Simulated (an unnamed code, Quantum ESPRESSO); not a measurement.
# RbBr (Pm-3m): third-order response, part 2 of 3

Wanted: vibrational spectra of RbBr (Pm-3m) from linear and non-linear response.

Quantum ESPRESSO 8.0 development, patched; DFT LDA, scalar-relativistic, plane waves, PseudoDojo norm-conserving pseudopotentials.

So far. Step 2 (A first look): A gap of 3.7 eV opens on this mesh, so the crystal is taken as an insulator; the start stands at -2 GPa. Step 4 (Self-consistent run for the response): The cell stands at -0.045 GPa, close enough for phonons. The relaxed cell has a = 3.967 Å (conventional setting).

## 5. Zone-centre response

At q = 0 one unit cell holds all displacements; symmetry groups them into irreducible representations that are solved one by one. The response to a field gives ε∞ and the Born charges, which polar modes need. Third-order response adds the Raman tensors.

Input file ph.in:

```
phonons
&inputph
   prefix = 'x'
   outdir = './tmp'
   fildyn = 'g.dyn'
   tr2_ph = 1.0d-18
   epsil = .true.
   lraman = .true.
   elop = .true.
/
0.000000000000 0.000000000000 0.000000000000
```

Run with:

```bash
> OMP_NUM_THREADS=1 mpirun -n 2 ph.x -nk 2 -in ph.in > ph.out
```

The program printed:

```text
[banners, grids, parts of the stress and lines that vanish by symmetry left out]
[banner, memory and clock lines left out]
Program PHONON v.8.0dev

     Dynamical matrices for q-points given in input
     (   1q-points):
       N         xq(1)         xq(2)         xq(3)
       1   0.000000000   0.000000000   0.000000000

     ./tmp/x.save/

     IMPORTANT: XC functional enforced from input :
     Exchange-correlation= PW
                           (   1   4   0   0   0   0   0)
     Any further DFT definition will be discarded
     Please, verify this is what you really want

     G-vector sticks info

     Reading collected, re-writing distributed wavefunctions in ./tmp/

     Number and degeneracy of irreps per q-point
       N         xq(1)         xq(2)         xq(3)   N irreps
       1   0.000000000   0.000000000   0.000000000       2
        3   3

     Calculation of q =    0.0000000   0.0000000   0.0000000

     phonons

     bravais-lattice index     =            0
     lattice parameter (alat)  =       7.4964  a.u.
     unit-cell volume          =     421.2761 (a.u.)^3
     number of atoms/cell      =            2
     number of atomic types    =            2
     kinetic-energy cut-off    =      44.0000  Ry
     charge density cut-off    =     176.0000  Ry
     convergence threshold     =      1.0E-18
     beta                      =       0.7000
     number of iterations used =            4
     Exchange-correlation= PW
                           (   1   4   0   0   0   0   0)

     celldm(1)=    7.49645  celldm(2)=    0.00000  celldm(3)=    0.00000
     celldm(4)=    0.00000  celldm(5)=    0.00000  celldm(6)=    0.00000

     crystal axes: (cart. coord. in units of alat)
               a(1) = (  1.0000  0.0000  0.0000 )
               a(2) = (  0.0000  1.0000  0.0000 )
               a(3) = (  0.0000  0.0000  1.0000 )

     reciprocal axes: (cart. coord. in units 2 pi/alat)
               b(1) = (  1.0000  0.0000  0.0000 )
               b(2) = (  0.0000  1.0000  0.0000 )
               b(3) = (  0.0000  0.0000  1.0000 )

     Atoms inside the unit cell:

     Cartesian axes

     site n.  atom      mass           positions (alat units)
        1  Rb     85.4678   tau(    1) = (    0.00000    0.00000    0.00000  )
        2  Br     79.9040   tau(    2) = (    0.50000    0.50000    0.50000  )

     Computing dynamical matrix for
                    q = (   0.0000000   0.0000000   0.0000000 )

     49 Sym.Ops. (with q -> -q+G )

     G cutoff =  250.5325  (  16663 G-vectors)     FFT grid: ( 32, 32, 32)
     number of k points=    20
                       cart. coord. in units 2pi/alat
        k(    1) = (   0.0000000   0.0000000   0.0000000), wk =   0.0092593
        k(    2) = (   0.0000000   0.0000000   0.1666667), wk =   0.0555556
        k(    3) = (   0.0000000   0.0000000   0.3333333), wk =   0.0555556
        [... further k-points left out ...]

     PseudoPot. # 1 for Rb read from file:
     ./pseudo/Rb.upf
     Pseudo is Norm-conserving + core correction, Zval =  9.0

     PseudoPot. # 2 for Br read from file:
     ./pseudo/Br.upf
     Pseudo is Norm-conserving + core correction, Zval =  7.0

     Mode symmetry, O_h (m-3m)  point group:

     Electric field:
     Dielectric constant
     Born effective charges as d Force / d E
     Raman tensor
     Electro-optic tensor

     Atomic displacements:
     There are    2 irreducible representations

     Representation     1      3 modes -  To be done

     Representation     2      3 modes -  To be done

     Alpha used in Ewald sum =   1.7000

     Electric Fields Calculation

     The passes end when |ddv_scf|^2 is under  1.7E-19 (on this mesh; tr2_ph alone asks  1.0E-18)

      iter #   1   av.it.:   5.6
      thresh= 1.000E-02 alpha_mix =  0.700 |ddv_scf|^2 =  3.234E-07

      [... iterations left out ...]
      iter #   8   av.it.:  10.0
      thresh= 8.271E-10 alpha_mix =  0.700 |ddv_scf|^2 =  5.181E-20

     End of electric fields calculation

          Dielectric constant in cartesian axis

          (       3.175877785       0.000000000       0.000000000 )
          (       0.000000000       3.175877785       0.000000000 )
          (       0.000000000       0.000000000       3.175877785 )

          Effective charges (d Force / dE) in cartesian axis without acoustic sum rule applied (asr)

           atom    1  Rb    Mean Z*:        1.22949
      Ex  (        1.22949        0.00000        0.00000 )
      Ey  (        0.00000        1.22949        0.00000 )
      Ez  (        0.00000        0.00000        1.22949 )
           atom    2  Br    Mean Z*:       -1.23353
      Ex  (       -1.23353        0.00000        0.00000 )
      Ey  (        0.00000       -1.23353        0.00000 )
      Ez  (        0.00000        0.00000       -1.23353 )

          Effective charges Sum: Mean:       -0.00404
             -0.00404        0.00000        0.00000
              0.00000       -0.00404        0.00000
              0.00000        0.00000       -0.00404

          Effective charges (d Force / dE) in cartesian axis with asr applied:
           atom    1  Rb    Mean Z*:        1.23151
      E*x (        1.23151        0.00000        0.00000 )
      E*y (        0.00000        1.23151        0.00000 )
      E*z (        0.00000        0.00000        1.23151 )
           atom    2  Br    Mean Z*:       -1.23151
      E*x (       -1.23151        0.00000        0.00000 )
      E*y (        0.00000       -1.23151        0.00000 )
      E*z (        0.00000        0.00000       -1.23151 )

     Calling punch_plot_e
     Writing on file  drho

     Computing Pc [DH,Drho] |psi>

     Derivative coefficient:  0.001000    Threshold: 1.00E-12
     Message from routine dhdrhopsi:
     some bands at k + dk did not converge to eth_ns: the Raman tensors may be inaccurate, compare with a run at another eth_ns or dek
     Non-scf  u_k: avg # of iterations = 21.4
     Non-scf Du_k: avg # of iterations = 24.9

          Dielectric constant from finite-differences

          (       3.175828719       0.000000000       0.000000000 )
          (       0.000000000       3.175828719       0.000000000 )
          (       0.000000000       0.000000000       3.175828719 )

              Electro-optic tensor is defined as
            the derivative of the dielectric tensor
              with respect to one electric field
                 units are Rydberg a.u.

            to obtain the static chi^2 multiply by 1/2

            to convert to pm/Volt multiply per 2.7502

          Electro-optic tensor in cartesian axis:

          (       0.000000000       0.000000000       0.000000000 )
          (       0.000000000       0.000000000       0.000000000 )
          (       0.000000000       0.000000000       0.000000000 )

          (       0.000000000       0.000000000      -0.000000000 )
          (       0.000000000       0.000000000       0.000000000 )
          (       0.000000000       0.000000000       0.000000000 )

          (       0.000000000       0.000000000       0.000000000 )
          (      -0.000000000       0.000000000       0.000000000 )
          (       0.000000000       0.000000000       0.000000000 )

          Electro-optic tensor: contribution #   1

          (       0.000000000       0.000000000       0.000000000 )
          (       0.000000000       0.000000000       0.000000000 )
          (       0.000000000       0.000000000       0.000000000 )

          (       0.000000000       0.000000000       0.000000000 )
          (       0.000000000       0.000000000       0.000000000 )
          (       0.000000000       0.000000000       0.000000000 )

          (       0.000000000       0.000000000       0.000000000 )
          (       0.000000000       0.000000000       0.000000000 )
          (       0.000000000       0.000000000       0.000000000 )

          Electro-optic tensor: contribution #   2

          (       0.000000000       0.000000000       0.000000000 )
          (       0.000000000       0.000000000      -0.000000000 )
          (       0.000000000       0.000000000       0.000000000 )

          (       0.000000000       0.000000000      -0.000000000 )
          (       0.000000000       0.000000000       0.000000000 )
          (       0.000000000       0.000000000       0.000000000 )

          (       0.000000000       0.000000000       0.000000000 )
          (       0.000000000       0.000000000       0.000000000 )
          (       0.000000000       0.000000000       0.000000000 )

     Computing Second order response

      iter #   1   av.it.:   6.8
      thresh= 1.000E-02 alpha_mix =  0.700 |ddv_scf|^2 =  9.990E-07

      [... iterations left out ...]
      iter #  10   av.it.:   9.4
      thresh= 5.280E-11 alpha_mix =  0.700 |ddv_scf|^2 =  5.337E-21

          Raman tensor (au^-1) in cartesian axis

           atom      1
          (       0.000000000       0.000000000       0.000000000 )
          (       0.000000000       0.000000000       0.000000000 )
          (       0.000000000       0.000000000       0.000000000 )

          (       0.000000000       0.000000000       0.000000000 )
          (       0.000000000       0.000000000       0.000000000 )
          (       0.000000000       0.000000000       0.000000000 )

          (       0.000000000       0.000000000       0.000000000 )
          (       0.000000000       0.000000000       0.000000000 )
          (       0.000000000       0.000000000       0.000000000 )

           atom      2
          (       0.000000000       0.000000000       0.000000000 )
          (       0.000000000       0.000000000      -0.000000000 )
          (       0.000000000      -0.000000000       0.000000000 )

          (       0.000000000       0.000000000      -0.000000000 )
          (       0.000000000       0.000000000       0.000000000 )
          (      -0.000000000       0.000000000       0.000000000 )

          (       0.000000000       0.000000000       0.000000000 )
          (       0.000000000       0.000000000       0.000000000 )
          (       0.000000000       0.000000000       0.000000000 )

     Raman tensor (A^2)

     atom #    1    pol.  1
      0.000000000000E+00      0.000000000000E+00      0.000000000000E+00
      0.000000000000E+00      0.000000000000E+00      0.000000000000E+00
      0.000000000000E+00      0.000000000000E+00      0.000000000000E+00
     atom #    1    pol.  2
      0.000000000000E+00      0.000000000000E+00      0.831132289137E-22
      0.000000000000E+00      0.000000000000E+00      0.000000000000E+00
[...]
atom #    1    pol.  3
[...]
atom #    2    pol.  1
[...]
atom #    2    pol.  2
[...]
atom #    2    pol.  3
[...]
0.000000000000E+00      0.000000000000E+00      0.000000000000E+00

     Representation #   1 modes #   1   2   3

     Self-consistent Calculation

     The passes end when |ddv_scf|^2 is under  1.7E-19 (on this mesh; tr2_ph alone asks  1.0E-18)

      iter #   1   av.it.:   5.3
      thresh= 1.000E-02 alpha_mix =  0.700 |ddv_scf|^2 =  4.243E-07

      [... iterations left out ...]
      iter #   8   av.it.:  10.1
      thresh= 5.958E-10 alpha_mix =  0.700 |ddv_scf|^2 =  5.738E-20

     End of self-consistent calculation

     Convergence has been achieved

     Representation #   2 modes #   4   5   6

     Self-consistent Calculation

     The passes end when |ddv_scf|^2 is under  1.7E-19 (on this mesh; tr2_ph alone asks  1.0E-18)

      iter #   1   av.it.:   5.8
      thresh= 1.000E-02 alpha_mix =  0.700 |ddv_scf|^2 =  8.734E-07

      [... iterations left out ...]
      iter #   8   av.it.:   9.8
      thresh= 7.192E-10 alpha_mix =  0.700 |ddv_scf|^2 =  9.819E-20

     End of self-consistent calculation

     Convergence has been achieved

     Number of q in the star =    1
     List of q in the star:
          1   0.000000000   0.000000000   0.000000000

          Dielectric constant in cartesian axis

          (       3.175877785       0.000000000       0.000000000 )
          (       0.000000000       3.175877785       0.000000000 )
          (       0.000000000       0.000000000       3.175877785 )

          Effective charges (d Force / dE) in cartesian axis without acoustic sum rule applied (asr)

           atom    1  Rb    Mean Z*:        1.22949
      Ex  (        1.22949        0.00000        0.00000 )
      Ey  (        0.00000        1.22949        0.00000 )
      Ez  (        0.00000        0.00000        1.22949 )
           atom    2  Br    Mean Z*:       -1.23353
      Ex  (       -1.23353        0.00000        0.00000 )
      Ey  (        0.00000       -1.23353        0.00000 )
      Ez  (        0.00000        0.00000       -1.23353 )

          Effective charges Sum: Mean:       -0.00404
             -0.00404        0.00000        0.00000
              0.00000       -0.00404        0.00000
              0.00000        0.00000       -0.00404

          Effective charges (d Force / dE) in cartesian axis with asr applied:
           atom    1  Rb    Mean Z*:        1.23151
      E*x (        1.23151        0.00000        0.00000 )
      E*y (        0.00000        1.23151        0.00000 )
      E*z (        0.00000        0.00000        1.23151 )
           atom    2  Br    Mean Z*:       -1.23151
      E*x (       -1.23151        0.00000        0.00000 )
      E*y (        0.00000       -1.23151        0.00000 )
      E*z (        0.00000        0.00000       -1.23151 )

     Diagonalizing the dynamical matrix

     q = (    0.000000000   0.000000000   0.000000000 )

 **************************************************************************
     freq (    1) =       0.004173 [THz] =       0.139209 [cm-1]
     freq (    2) =       0.004173 [THz] =       0.139209 [cm-1]
     freq (    3) =       0.004173 [THz] =       0.139209 [cm-1]
     freq (    4) =       2.661308 [THz] =      88.771685 [cm-1]
     freq (    5) =       2.661308 [THz] =      88.771685 [cm-1]
     freq (    6) =       2.661308 [THz] =      88.771685 [cm-1]
 **************************************************************************

     Mode symmetry, O_h (m-3m)  point group:

     freq (   1-   3) =          0.1  [cm-1]   --> T_1u G_15  G_4- I
     freq (   4-   6) =         88.8  [cm-1]   --> T_1u G_15  G_4- I
```

Read from the output:

```yaml
miss_of_the_charge_sum_rule: 0.004040 e
largest_acoustic_frequency_at_the_zone_centre_before_the_sum_rule: 0.14 cm⁻¹
highest_optical_zone_centre_mode_no_lo_to_term: 88.77 cm⁻¹
lowest_optical_zone_centre_mode: 88.77 cm⁻¹
mean_high_frequency_dielectric_constant: 3.176
largest_born_charge_in_size_third_of_the_trace: 1.234 e
```

Born charge (rows field, columns displacement), before the sum rule (e), principal values of the symmetric part by kind of site:

```
atom  atoms with these values    low  middle   high   mean
 Rb1                        1   1.23    1.23   1.23   1.23
 Br2                        1  -1.23   -1.23  -1.23  -1.23
```

In full for Rb1:

```
1.23 0.00 0.00
0.00 1.23 0.00
0.00 0.00 1.23
```

High-frequency dielectric tensor:

```
3.18 0.00 0.00
0.00 3.18 0.00
0.00 0.00 3.18
```

The acoustic modes at Γ come out as far as 0.1 cm⁻¹ from zero, where they should vanish, a small numerical error; the Born charges miss their sum rule by 0.0040 e, which is good.

## 6. Zone-centre analysis

A rigid shift of the crystal must cost nothing, but grids and finite bases break this; the acoustic sum rule is imposed before the matrix is diagonalised again. With Born charges the intensities follow, and the static dielectric tensor.

Input file dynmat.in:

```
&input
   fildyn = 'g.dyn'
   asr = 'simple'
   fileig = 'dynmat.eig'
   lperm = .true.
/
```

Run with:

```bash
> dynmat.x -in dynmat.in > dynmat.out
```

The program printed:

```text
[banner, memory and clock lines left out]
Program DYNMAT v.8.0dev

     Reading Dynamical Matrix from file g.dyn
     ...Force constants read
     ...epsilon and Z* read
     ...Raman cross sections read
     A direction for q was not specified:TO-LO splitting will be absent

     Polarizability (A^3 units)
     multiply by 0.579612 for Clausius-Mossotti correction (not under assume_isolated = 'mt')
        10.809232    0.000000    0.000000
         0.000000   10.809232    0.000000
         0.000000    0.000000   10.809232

     IR activities are in (D/A)^2/amu units

# mode   [cm-1]    [THz]      IR
    1      0.00    0.0000    0.0000
    2      0.00    0.0000    0.0000
    3      0.00    0.0000    0.0000
    4     88.77    2.6613    0.8473
    5     88.77    2.6613    0.8473
    6     88.77    2.6613    0.8473

Electronic dielectric permittivity tensor (relative, adimensional)
         3.175878    0.000000    0.000000
         0.000000    3.175878    0.000000
         0.000000    0.000000    3.175878

 ... with zone-center polar mode contributions
         6.849291    0.000000    0.000000
         0.000000    6.849291    0.000000
         0.000000    0.000000    6.849291
```

This step gave:

- mean static dielectric constant: 6.849

Unit eigenvectors of the mass-weighted matrix after the sum rule; no LO-TO term. Modes at Γ, with each element's share of the kinetic energy:

```
mode  frequency (cm⁻¹)  symmetry  Rb %  Br %
   1               0.0  acoustic    52    48
   2               0.0  acoustic    52    48
   3               0.0  acoustic    52    48
   4              88.8       T1u    48    52
   5              88.8       T1u    48    52
   6              88.8       T1u    48    52
```

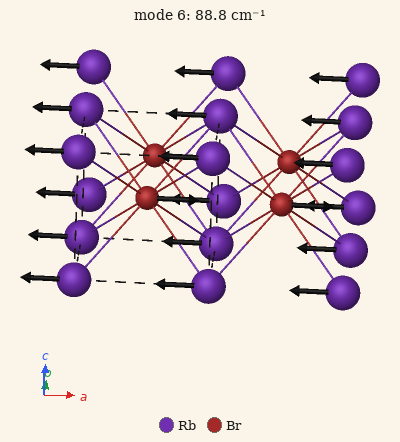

Displacement patterns of mode 6 at Γ; arrows are exaggerated. 2×2×1 cells are drawn. Some periodic images of atoms are drawn too.

Degenerate modes summed, no LO-TO term. Infrared lines, with heights relative to the strongest:

```
position (cm⁻¹)  lines merged  label  IR intensity, relative
             89             3    T1u                     100
```

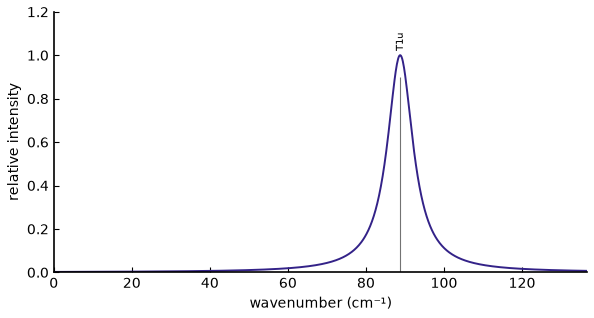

The infrared spectrum, broadened with Lorentzians of width 8 cm⁻¹; bars mark the lines.

Static dielectric tensor (ions relaxed, fixed cell):

```
6.85 0.00 0.00
0.00 6.85 0.00
0.00 0.00 6.85
```

The rule moves no optical mode by more than 0.1 cm⁻¹.

## 7. Sum rules set otherwise (asr no)

Without the rule the raw error of the acoustic modes shows.

Input file dynmat.in:

```
&input
   fildyn = 'g.dyn'
   asr = 'no'
   fileig = 'dynmat.eig'
   lperm = .true.
/
```

Run with:

```bash
> dynmat.x -in dynmat.in > dynmat.out
```

The program printed:

```text
[banner, memory and clock lines left out]
Program DYNMAT v.8.0dev

     Reading Dynamical Matrix from file g.dyn
     ...Force constants read
     ...epsilon and Z* read
     ...Raman cross sections read
     A direction for q was not specified:TO-LO splitting will be absent

     Polarizability (A^3 units)
     multiply by 0.579612 for Clausius-Mossotti correction (not under assume_isolated = 'mt')
        10.809232    0.000000    0.000000
         0.000000   10.809232    0.000000
         0.000000    0.000000   10.809232

     IR activities are in (D/A)^2/amu units

# mode   [cm-1]    [THz]      IR
    1      0.14    0.0042    0.0000
    2      0.14    0.0042    0.0000
    3      0.14    0.0042    0.0000
    4     88.77    2.6613    0.8474
    5     88.77    2.6613    0.8474
    6     88.77    2.6613    0.8474

Electronic dielectric permittivity tensor (relative, adimensional)
         3.175878    0.000000    0.000000
         0.000000    3.175878    0.000000
         0.000000    0.000000    3.175878

 ... with zone-center polar mode contributions
         6.849678    0.000000    0.000000
         0.000000    6.849678    0.000000
         0.000000    0.000000    6.849678
```

Read from the output:

```yaml
mean_static_dielectric_constant: 6.850
```

Zone-centre frequencies as printed; negative means imaginary. Modes:

```
mode  frequency (cm⁻¹)
   1              0.14
   2              0.14
   3              0.14
   4             88.77
   5             88.77
   6             88.77
```

Against the first rule no mode moves by more than 0.2 cm⁻¹.

(Part 2 of 3 ends here.)

[Host names and launcher messages were left out of these logs when they were recorded.]

[Logs are printed without paths, hosts, clocks, repeated set-up lines and the standing remarks that a program may print on its own settings, such as how far it seeks lower states.]

[Hosts, paths, dates, database ids (printed as entryN), source tags and the programs' standing remarks are cut or masked in the printed files.]
